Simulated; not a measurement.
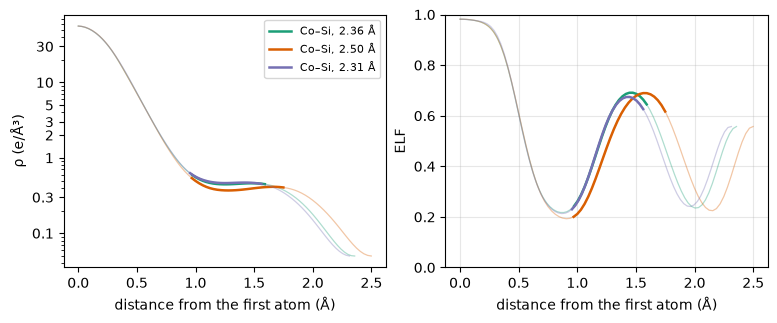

Figure 1: CoSi. Valence pseudo-density and ELF along straight lines between neighbouring atoms. Thin, pale parts lie inside the atomic spheres.

Space group P2₁3; computed pressure about −15 GPa in this cell; the program warned that a starting moment wasn't kept; spin-polarised, but the moments vanished.

All numbers below come from Kohn-Sham DFT of a periodic cell, PBE with D4, built-in PAW.

In a PAW calculation such maps are meaningful between the atoms, not at the nuclei.

What can be read from the curves?

Co–Si (2.36 Å): ρ is about 0.45 e/Å³ halfway; the ELF peaks at about 0.70 in the valence shell of Si, 0.9 Å from its nucleus, and is about 0.45 at the midpoint.
Co–Si (2.50 Å): ρ is about 0.37 e/Å³ halfway; the ELF peaks at about 0.70 in the valence shell of Si, 0.9 Å from its nucleus, and is about 0.45 at the midpoint.
Co–Si (2.31 Å): the density is about 0.47 e/Å³ at the midpoint; the ELF peaks at about 0.65 in the valence shell of Si, 0.9 Å from its nucleus, and is about 0.45 at the midpoint.

Timing: the PBE+D4 single point behind this (8 atoms in its input) took 21 s (wall time) on 2 threads of Arm Neoverse V2, with a peak memory of 0.47 GiB. Launch command: `dft run input.yaml --threads 2 --pin off --max-ram 5120MiB --backend cpu --events-out ev --progress --plain --runs-dir out`. The host was shared, and the program was a development build.
